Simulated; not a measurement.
# Run report: Ge14H7N, geometry relaxation (part 1 of 5)

System: Ge14H7N (slab, 22 atoms in the cell).
Method: DFT PBE+D3(BJ), scalar-relativistic, plane waves, PAW, no spin polarisation.

The structure derives from an entry of the Crystallography Open Database. The input holds or restrains some coordinates. Forces given for the steps count only the free coordinates. Figures and captions count atoms from 1; the log counts them from 0 in places.

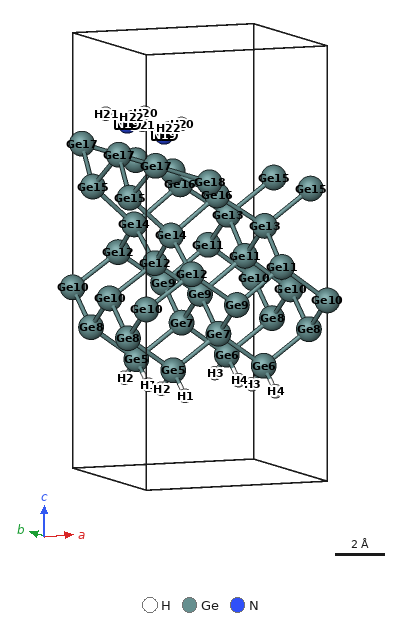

*The structure as given in the input (ball-and-stick view of the 1 × 2 repeat of the cell, with the vacuum cut short, seen slightly off an axis; atoms are numbered from 1 in the order of the input). An atom can appear more than once, as a periodic image.*

Input file:
```yaml
crystal:
  lattice:
    - [8.060156546, 0.0, 0.0]
    - [0.0, 4.030078273, 0.0]
    - [0.0, 0.0, 28.9434777519]
  atoms:
    - { symbol: H, position: [0.25, 0.1798895921, 0.2936758351] }
    - { symbol: H, position: [0.25, 0.8201104079, 0.2936758351] }
    - { symbol: H, position: [0.75, 0.8201104079, 0.2936758351] }
    - { symbol: H, position: [0.75, 0.1798895921, 0.2936758351] }
    - { symbol: Ge, position: [0.25, 0.5, 0.3251956134] }
    - { symbol: Ge, position: [0.75, 0.5, 0.3251956134] }
    - { symbol: Ge, position: [0.5, 0.5, 0.3744242462] }
    - { symbol: Ge, position: [0.0, 0.5, 0.3744242462] }
    - { symbol: Ge, position: [0.5, 0.0, 0.423652879] }
    - { symbol: Ge, position: [0.0, 0.0, 0.423652879] }
    - { symbol: Ge, position: [0.7488905948, 0.0, 0.4749980285] }
    - { symbol: Ge, position: [0.250628964, 0.0, 0.4710110055] }
    - { symbol: Ge, position: [0.7557632939, 0.5, 0.5259554808] }
    - { symbol: Ge, position: [0.2380042648, 0.5, 0.5188973347] }
    - { symbol: Ge, position: [0.0094627873, 0.5, 0.5761921735] }
    - { symbol: Ge, position: [0.4925412281, 0.5, 0.5730888536] }
    - { symbol: Ge, position: [0.0511475195, 0.0, 0.6292731094] }
    - { symbol: Ge, position: [0.3486854792, 0.0, 0.6018024165] }
    - { symbol: "N", position: [0.1999164994, 0.5, 0.6638232076] }
    - { symbol: H, position: [0.3113739867, 0.5733324572, 0.6770247561] }
    - { symbol: H, position: [0.1124338703, 0.6563838024, 0.6770247561] }
    - { symbol: H, position: [0.1759416411, 0.2702837404, 0.6770247561] }
basis:
  ecutwfc: 420
kpoints:
  mp_grid: { grid: [4, 7, 1] }
hamiltonian:
  xc: pbe
  dispersion: d3bj
scf:
  occupations: { method: gaussian, width: 0.1 }
output:
  forces: true
  eigenvalues: true
  write_density: true
  write_potential: true
  elf: true
  volumetric_format: npy
relax:
  adjacent_minimum: "off"
  f_tol: 0.03
  max_steps: 70
  constraints: [{ sites: [0, 1, 2, 3, 4, 5, 6, 7, 8, 9] }]
efield:
  axis: 3
  dipole_correction: true
```

Run on 8 threads of Arm Neoverse V1, 24 GiB of memory available, shared host.

Launched with:
```bash
dft run input.yaml --threads 8 --pin off --max-ram 22528MiB --backend cpu --events-out ev --progress --plain --runs-dir out
```

The program's output:
```
Engine: dft, aarch64-unknown-linux-gnu
Pseudopotentials: kind: paw
Pseudopotential: H, paw, valence charge 1, recommended cutoff 420 eV (normal), H.paw
Pseudopotential: Ge, paw, valence charge 14, recommended cutoff 420 eV (normal), Ge.paw
Pseudopotential: N, paw, valence charge 5, recommended cutoff 420 eV (normal), N.paw
Functional definition: PBE
  parameter kappa = 0.804
  parameter beta = 0.06672455060314922
  exchange = pbe_x(kappa = kappa, mu = beta*pi^2/3)
  correlation = pbe_c(beta = beta)
Crystal: 22 atoms, lattice volume = 940.173 Å³
Basis set: ecut = 420 eV, 18351 PW (Γ), exchange–correlation on 108×54×400 points (8 copies of the dense FFT grid, shifted against one another)
Bands: 126, of which v1, the nominal top of the filled ones, is band 104 counted from 1 (103 counted from 0)
Symmetry: 1 space group operations
Space group: P1 (ITA 1), of the structure as read, at distance tolerance 9.8e-5 Å
k-points: 15 of 28 (time reversal used)
Non-local potential: H, projectors of the file, l = 0: 2, l = 1: 1
Non-local potential: Ge, projectors of the file, l = 0: 2, l = 1: 2, l = 2: 3, l = 3: 1
Non-local potential: N, projectors of the file, l = 0: 2, l = 1: 2, l = 2: 1
PAW form: soft (Blöchl's): semilocal exchange-correlation on the pseudo side does not see the compensation charge
PAW one-centre angular grid: H, 110 points (default); XC on 64 Gauss nodes
PAW one-centre angular grid: Ge, 590 points (default); XC on 64 Gauss nodes
PAW one-centre angular grid: N, 110 points (default); XC on 64 Gauss nodes
Initial density: superposition of atomic densities (neutral atoms: chi_scale 0, normalization atom), corrected by the library's trained network
Initial wavefunctions: pseudopotential atomic-orbital guess
Functional: x = pbe(κ = 0.804, μ = 0.2195149727645171), c = pbe(β = 0.06672455060314922)
SCF iter   1: F=—  HF=-60624.897117 eV  |F-HF|=—  |Δ(HF+E_count)|=         —  Δρ=2.57e-3  dr2=3.11e-1  ethr=1.77e-3  p=0.125 e·Å  D=2.40e-2 V/Å  ΔV_dip=-0.69 eV  dr2_dipole=6.36e-2  V_vac-E_F(+/−)=3.57/4.26 eV  ⟨swp⟩=6.6  Hψ=7278  notcnv=0  defer=20
efield: sawtooth ramp at fractional position 0.9354 (placed from the atoms, in the widest stretch of the axis that holds none; the zero of the levels goes with the place), width 0.1000; the density the first Hamiltonian is built on has a dipole p = 0.125 e·Å; the dipole correction subtracts the counter field D = 2.40e-2 V/Å, which shifts the + side's vacuum level by -0.69 eV against the − side's; the planar-averaged density in the ramp window peaks in size at 1.4e-5 e/Å³
preconditioner: auto → LDOS  [insulator: Δε(μ)=0.195 eV  Ē_g=21.527 eV  σ=0.100 eV  W_gap=0.83  n_scr=152 (ndim 8)  ℏωp=17.5 eV  f_vac=0.591  D(μ)=0.61/eV (n_scr^D=2)  ε∞_Penn≈1.7  β→1.0]
SCF iter   2: F=—  HF=-60624.971175 eV  |F-HF|=—  |Δ(HF+E_count)|=   7.41e-2  Δρ=3.33e-3  dr2=9.55e-1  ethr=1.50e-4  p=0.304 e·Å  D=5.86e-2 V/Å  ΔV_dip=-1.70 eV  dr2_dipole=2.31e-1  V_vac-E_F(+/−)=3.32/5.02 eV  ⟨swp⟩=2.9  Hψ=2856  notcnv=0  defer=210
SCF iter   3: F=—  HF=-60624.858881 eV  |F-HF|=—  |Δ(HF+E_count)|=   1.12e-1  Δρ=8.16e-4  dr2=5.09e-2  ethr=1.50e-4  p=0.153 e·Å  D=2.95e-2 V/Å  ΔV_dip=-0.85 eV  dr2_dipole=1.53e-2  V_vac-E_F(+/−)=3.39/4.25 eV  ⟨swp⟩=2.7  Hψ=2502  notcnv=0  defer=202
SCF iter   4: F=—  HF=-60624.853537 eV  |F-HF|=—  |Δ(HF+E_count)|=   5.34e-3  Δρ=5.95e-4  dr2=1.12e-2  ethr=2.45e-5  p=0.195 e·Å  D=3.75e-2 V/Å  ΔV_dip=-1.09 eV  dr2_dipole=3.59e-6  V_vac-E_F(+/−)=3.37/4.45 eV  ⟨swp⟩=2.0  Hψ=2379  notcnv=0  defer=194
SCF iter   5: F=—  HF=-60624.851687 eV  |F-HF|=—  |Δ(HF+E_count)|=   1.85e-3  Δρ=1.54e-4  dr2=1.29e-3  ethr=5.39e-6  p=0.185 e·Å  D=3.56e-2 V/Å  ΔV_dip=-1.03 eV  dr2_dipole=2.88e-4  V_vac-E_F(+/−)=3.37/4.40 eV  ⟨swp⟩=2.0  Hψ=2251  notcnv=0  defer=195
SCF iter   6: F=—  HF=-60624.851533 eV  |F-HF|=—  |Δ(HF+E_count)|=   1.54e-4  Δρ=5.40e-5  dr2=7.01e-5  ethr=6.19e-7  p=0.189 e·Å  D=3.64e-2 V/Å  ΔV_dip=-1.05 eV  dr2_dipole=1.30e-5  V_vac-E_F(+/−)=3.37/4.42 eV  ⟨swp⟩=2.0  Hψ=2014  notcnv=0  defer=195
SCF iter   7: F=-60624.851557 eV  HF=-60624.851557 eV  |F-HF|=3.82e-7  |Δ(HF+E_count)|=   2.40e-5  Δρ=2.35e-5  dr2=1.17e-5  ethr=1.08e-8  p=0.190 e·Å  D=3.65e-2 V/Å  ΔV_dip=-1.06 eV  dr2_dipole=5.86e-8  V_vac-E_F(+/−)=3.37/4.43 eV  ⟨swp⟩=20.9  Hψ=19042  notcnv=0
SCF 1 converged in 7 iterations: F = -60624.851557 eV  dr2 = 1.17e-5
  greatest PAW one-centre occupation: 0.998 electrons in one spin orbital (limit 2), on the Ge atom at site 16 (counted from 0), in its partial waves of l = 2
relax step   1: F+E_penalty+E_count = -60624.85155691 eV  Δ(F+E_penalty+E_count) = +0.000e0 eV  max|allowed force component| = 2.120e0 eV/Å  Δτ_max = 0.0000 Å  (7 SCF iters, dr2 threshold 2.25e-5 eV, accepted)
Initial density: handed on by an earlier stage of this run
Initial wavefunctions: those handed on with the density
iter 1 solved again at ethr=9.06e-5 eV; its pass at ethr=3.10e-3 eV (dr2=1.88e-1 eV) is discarded
SCF iter   1: F=—  HF=-60625.590452 eV  |F-HF|=—  |Δ(HF+E_count)|=         —  Δρ=6.34e-3  dr2=1.98e-1  ethr=9.06e-5  p=0.190 e·Å  D=3.65e-2 V/Å  ΔV_dip=-1.06 eV  dr2_dipole=2.37e-3  V_vac-E_F(+/−)=3.45/4.51 eV  ⟨swp⟩=2.0  Hψ=6034  notcnv=0  defer=207
efield: sawtooth ramp at fractional position 0.9354 (handed on by an earlier solve), width 0.1000; the density the first Hamiltonian is built on has a dipole p = 0.190 e·Å; the dipole correction subtracts the counter field D = 3.65e-2 V/Å, which shifts the + side's vacuum level by -1.06 eV against the − side's; the planar-averaged density in the ramp window peaks in size at 8.4e-6 e/Å³
preconditioner: auto → LDOS  [insulator: Δε(μ)=0.241 eV  Ē_g=21.522 eV  σ=0.100 eV  W_gap=0.91  n_scr=152 (ndim 8)  ℏωp=17.5 eV  f_vac=0.589  D(μ)=0.67/eV (n_scr^D=2)  ε∞_Penn≈1.7  β→1.0]
SCF iter   2: F=—  HF=-60625.578555 eV  |F-HF|=—  |Δ(HF+E_count)|=   1.19e-2  Δρ=1.93e-3  dr2=6.32e-2  ethr=9.06e-5  p=0.126 e·Å  D=2.42e-2 V/Å  ΔV_dip=-0.70 eV  dr2_dipole=1.39e-3  V_vac-E_F(+/−)=3.80/4.50 eV  ⟨swp⟩=3.0  Hψ=2476  notcnv=0  defer=207
SCF iter   3: F=—  HF=-60625.558186 eV  |F-HF|=—  |Δ(HF+E_count)|=   2.04e-2  Δρ=8.75e-4  dr2=1.28e-2  ethr=3.04e-5  p=0.171 e·Å  D=3.30e-2 V/Å  ΔV_dip=-0.96 eV  dr2_dipole=8.25e-5  V_vac-E_F(+/−)=3.53/4.48 eV  ⟨swp⟩=2.9  Hψ=2733  notcnv=0  defer=214
SCF iter   4: F=—  HF=-60625.555427 eV  |F-HF|=—  |Δ(HF+E_count)|=   2.76e-3  Δρ=1.89e-4  dr2=5.48e-4  ethr=6.14e-6  p=0.168 e·Å  D=3.23e-2 V/Å  ΔV_dip=-0.94 eV  dr2_dipole=1.14e-7  V_vac-E_F(+/−)=3.56/4.50 eV  ⟨swp⟩=2.0  Hψ=2180  notcnv=0  defer=214
SCF iter   5: F=-60625.555324 eV  HF=-60625.555339 eV  |F-HF|=1.44e-5  |Δ(HF+E_count)|=   8.80e-5  Δρ=5.14e-5  dr2=4.06e-5  ethr=4.81e-8  p=0.167 e·Å  D=3.21e-2 V/Å  ΔV_dip=-0.93 eV  dr2_dipole=4.03e-7  V_vac-E_F(+/−)=3.57/4.50 eV  ⟨swp⟩=18.9  Hψ=17376  notcnv=0
SCF 2 converged in 5 iterations: F = -60625.555324 eV  dr2 = 4.06e-5
relax step   2: F+E_penalty+E_count = -60625.55532436 eV  Δ(F+E_penalty+E_count) = -7.038e-1 eV  max|allowed force component| = 9.079e-1 eV/Å  Δτ_max = 0.1922 Å  (5 SCF iters, dr2 threshold 1.00e-4 eV, accepted)
[... from here on the SCF iterations and repeated set-up lines of each step are left out, up to the last step ...]
SCF 3 converged in 6 iterations: F = -60625.923985 eV  dr2 = 7.09e-6
relax step   3: F+E_penalty+E_count = -60625.92398491 eV  Δ(F+E_penalty+E_count) = -3.687e-1 eV  max|allowed force component| = 3.291e-1 eV/Å  Δτ_max = 0.1946 Å  (6 SCF iters, dr2 threshold 5.15e-5 eV, accepted)
SCF 4 converged in 8 iterations: F = -60626.061721 eV  dr2 = 2.84e-6
relax step   4: F+E_penalty+E_count = -60626.06172093 eV  Δ(F+E_penalty+E_count) = -1.377e-1 eV  max|allowed force component| = 3.693e-1 eV/Å  Δτ_max = 0.1969 Å  (8 SCF iters, dr2 threshold 1.42e-5 eV, accepted)
SCF 5 converged in 8 iterations: F = -60626.161199 eV  dr2 = 3.41e-6
relax step   5: F+E_penalty+E_count = -60626.16119923 eV  Δ(F+E_penalty+E_count) = -9.948e-2 eV  max|allowed force component| = 3.961e-1 eV/Å  Δτ_max = 0.2000 Å  (8 SCF iters, dr2 threshold 1.79e-5 eV, accepted)
SCF 6 converged in 8 iterations: F = -60626.252921 eV  dr2 = 3.58e-6
relax step   6: F+E_penalty+E_count = -60626.25292108 eV  Δ(F+E_penalty+E_count) = -9.172e-2 eV  max|allowed force component| = 6.543e-1 eV/Å  Δτ_max = 0.1951 Å  (8 SCF iters, dr2 threshold 1.00e-4 eV, accepted)
SCF 7 converged in 7 iterations: F = -60626.337688 eV  dr2 = 3.10e-5
relax step   7: F+E_penalty+E_count = -60626.33768767 eV  Δ(F+E_penalty+E_count) = -8.477e-2 eV  max|allowed force component| = 5.228e-1 eV/Å  Δτ_max = 0.2000 Å  (7 SCF iters, dr2 threshold 1.00e-4 eV, accepted)
SCF 8 converged in 8 iterations: F = -60626.403153 eV  dr2 = 6.29e-6
relax step   8: F+E_penalty+E_count = -60626.40315277 eV  Δ(F+E_penalty+E_count) = -6.547e-2 eV  max|allowed force component| = 5.121e-1 eV/Å  Δτ_max = 0.1940 Å  (8 SCF iters, dr2 threshold 1.00e-4 eV, accepted)
SCF 9 converged in 8 iterations: F = -60626.451645 eV  dr2 = 5.62e-6
relax step   9: F+E_penalty+E_count = -60626.45164546 eV  Δ(F+E_penalty+E_count) = -4.849e-2 eV  max|allowed force component| = 2.255e-1 eV/Å  Δτ_max = 0.2000 Å  (8 SCF iters, dr2 threshold 1.00e-4 eV, accepted)
SCF 10 converged in 8 iterations: F = -60626.480534 eV  dr2 = 2.95e-6
relax step  10: F+E_penalty+E_count = -60626.48053395 eV  Δ(F+E_penalty+E_count) = -2.889e-2 eV  max|allowed force component| = 2.476e-1 eV/Å  Δτ_max = 0.1944 Å  (8 SCF iters, dr2 threshold 9.86e-6 eV, accepted)
SCF 11 converged in 8 iterations: F = -60626.506336 eV  dr2 = 3.37e-6
relax step  11: F+E_penalty+E_count = -60626.50633626 eV  Δ(F+E_penalty+E_count) = -2.580e-2 eV  max|allowed force component| = 2.482e-1 eV/Å  Δτ_max = 0.1973 Å  (8 SCF iters, dr2 threshold 1.19e-5 eV, accepted)
SCF 12 converged in 7 iterations: F = -60626.531262 eV  dr2 = 6.30e-6
relax step  12: F+E_penalty+E_count = -60626.53126164 eV  Δ(F+E_penalty+E_count) = -2.493e-2 eV  max|allowed force component| = 2.185e-1 eV/Å  Δτ_max = 0.1989 Å  (7 SCF iters, dr2 threshold 6.16e-5 eV, accepted)
SCF 13 converged in 7 iterations: F = -60626.564027 eV  dr2 = 1.30e-5
relax step  13: F+E_penalty+E_count = -60626.56402674 eV  Δ(F+E_penalty+E_count) = -3.277e-2 eV  max|allowed force component| = 1.992e-1 eV/Å  Δτ_max = 0.1994 Å  (7 SCF iters, dr2 threshold 3.70e-5 eV, accepted)
SCF 14 converged in 7 iterations: F = -60626.593517 eV  dr2 = 9.58e-6
relax step  14: F+E_penalty+E_count = -60626.59351737 eV  Δ(F+E_penalty+E_count) = -2.949e-2 eV  max|allowed force component| = 1.979e-1 eV/Å  Δτ_max = 0.1951 Å  (7 SCF iters, dr2 threshold 3.08e-5 eV, accepted)
SCF 15 converged in 7 iterations: F = -60626.630427 eV  dr2 = 1.62e-5
relax step  15: F+E_penalty+E_count = -60626.63042660 eV  Δ(F+E_penalty+E_count) = -3.691e-2 eV  max|allowed force component| = 1.240e-1 eV/Å  Δτ_max = 0.1989 Å  (7 SCF iters, dr2 threshold 3.26e-5 eV, accepted)
SCF 16 converged in 8 iterations: F = -60626.656973 eV  dr2 = 7.40e-7
relax step  16: F+E_penalty+E_count = -60626.65697343 eV  Δ(F+E_penalty+E_count) = -2.655e-2 eV  max|allowed force component| = 1.440e-1 eV/Å  Δτ_max = 0.1936 Å  (8 SCF iters, dr2 threshold 6.04e-6 eV, accepted)
SCF 17 converged in 10 iterations: F = -60626.689202 eV  dr2 = 1.31e-8
relax step  17: F+E_penalty+E_count = -60626.68920218 eV  Δ(F+E_penalty+E_count) = -3.223e-2 eV  max|allowed force component| = 1.353e-1 eV/Å  Δτ_max = 0.1950 Å  (10 SCF iters, dr2 threshold 8.14e-6 eV, accepted)
SCF 18 converged in 7 iterations: F = -60626.719174 eV  dr2 = 9.10e-6
relax step  18: F+E_penalty+E_count = -60626.71917373 eV  Δ(F+E_penalty+E_count) = -2.997e-2 eV  max|allowed force component| = 6.226e-2 eV/Å  Δτ_max = 0.1943 Å  (7 SCF iters, dr2 threshold 1.62e-5 eV, accepted)
SCF 19 converged in 10 iterations: F = -60626.746681 eV  dr2 = 2.45e-8
relax step  19: F+E_penalty+E_count = -60626.74668146 eV  Δ(F+E_penalty+E_count) = -2.751e-2 eV  max|allowed force component| = 2.696e-1 eV/Å  Δτ_max = 0.1970 Å  (10 SCF iters, accepted)
SCF 20 converged in 7 iterations: F = -60626.774586 eV  dr2 = 1.24e-5
relax step  20: F+E_penalty+E_count = -60626.77458644 eV  Δ(F+E_penalty+E_count) = -2.790e-2 eV  max|allowed force component| = 1.285e-1 eV/Å  Δτ_max = 0.1992 Å  (7 SCF iters, dr2 threshold 1.54e-5 eV, accepted)
SCF 21 converged in 10 iterations: F = -60626.795360 eV  dr2 = 2.04e-8
relax step  21: F+E_penalty+E_count = -60626.79535998 eV  Δ(F+E_penalty+E_count) = -2.077e-2 eV  max|allowed force component| = 1.472e-1 eV/Å  Δτ_max = 0.1948 Å  (10 SCF iters, dr2 threshold 3.76e-6 eV, accepted)
SCF 22 converged in 10 iterations: F = -60626.818948 eV  dr2 = 2.33e-8
relax step  22: F+E_penalty+E_count = -60626.81894828 eV  Δ(F+E_penalty+E_count) = -2.359e-2 eV  max|allowed force component| = 1.402e-1 eV/Å  Δτ_max = 0.1928 Å  (10 SCF iters, dr2 threshold 4.92e-6 eV, accepted)
SCF 23 converged in 7 iterations: F = -60626.836328 eV  dr2 = 8.58e-6
relax step  23: F+E_penalty+E_count = -60626.83632782 eV  Δ(F+E_penalty+E_count) = -1.738e-2 eV  max|allowed force component| = 1.898e-1 eV/Å  Δτ_max = 0.1975 Å  (7 SCF iters, dr2 threshold 1.79e-5 eV, accepted)
SCF 24 converged in 7 iterations: F = -60626.851186 eV  dr2 = 1.13e-5
relax step  24: F+E_penalty+E_count = -60626.85118586 eV  Δ(F+E_penalty+E_count) = -1.486e-2 eV  max|allowed force component| = 1.967e-1 eV/Å  Δτ_max = 0.1953 Å  (7 SCF iters, dr2 threshold 3.27e-5 eV, accepted)
SCF 25 converged in 7 iterations: F = -60626.862215 eV  dr2 = 7.62e-6
relax step  25: F+E_penalty+E_count = -60626.86221460 eV  Δ(F+E_penalty+E_count) = -1.103e-2 eV  max|allowed force component| = 2.487e-1 eV/Å  Δτ_max = 0.1947 Å  (7 SCF iters, dr2 threshold 3.87e-5 eV, accepted)
SCF 26 converged in 7 iterations: F = -60626.869640 eV  dr2 = 1.81e-5
relax step  26: F+E_penalty+E_count = -60626.86963978 eV  Δ(F+E_penalty+E_count) = -7.425e-3 eV  max|allowed force component| = 3.074e-1 eV/Å  Δτ_max = 0.1939 Å  (7 SCF iters, dr2 threshold 6.18e-5 eV, accepted)
SCF 27 converged in 6 iterations: F = -60626.874165 eV  dr2 = 5.36e-5
relax step  27: F+E_penalty+E_count = -60626.87416479 eV  Δ(F+E_penalty+E_count) = -4.525e-3 eV  max|allowed force component| = 2.996e-1 eV/Å  Δτ_max = 0.1598 Å  (6 SCF iters, dr2 threshold 9.45e-5 eV, accepted)
SCF 28 converged in 6 iterations: F = -60626.876706 eV  dr2 = 1.01e-5
relax step  28: F+E_penalty+E_count = -60626.87670638 eV  Δ(F+E_penalty+E_count) = -2.542e-3 eV  max|allowed force component| = 2.165e-1 eV/Å  Δτ_max = 0.0583 Å  (6 SCF iters, dr2 threshold 8.52e-5 eV, accepted)
SCF 29 converged in 7 iterations: F = -60626.878879 eV  dr2 = 3.53e-6
relax step  29: F+E_penalty+E_count = -60626.87887888 eV  Δ(F+E_penalty+E_count) = -2.173e-3 eV  max|allowed force component| = 2.783e-2 eV/Å  Δτ_max = 0.0719 Å  (7 SCF iters, dr2 threshold 2.45e-5 eV, accepted)
SCF 30 converged in 4 iterations: F = -60626.878883 eV  dr2 = 9.37e-8
relax step  30: F+E_penalty+E_count = -60626.87888257 eV  Δ(F+E_penalty+E_count) = -3.692e-6 eV  max|allowed force component| = 2.790e-2 eV/Å  Δτ_max = 0.0000 Å  (4 SCF iters, accepted)
SCF 31 converged in 9 iterations: F = -60626.879699 eV  dr2 = 4.09e-8
relax step  31: F+E_penalty+E_count = -60626.87969897 eV  Δ(F+E_penalty+E_count) = -8.164e-4 eV  max|allowed force component| = 2.583e-2 eV/Å  Δτ_max = 0.0977 Å  (9 SCF iters, accepted)
```
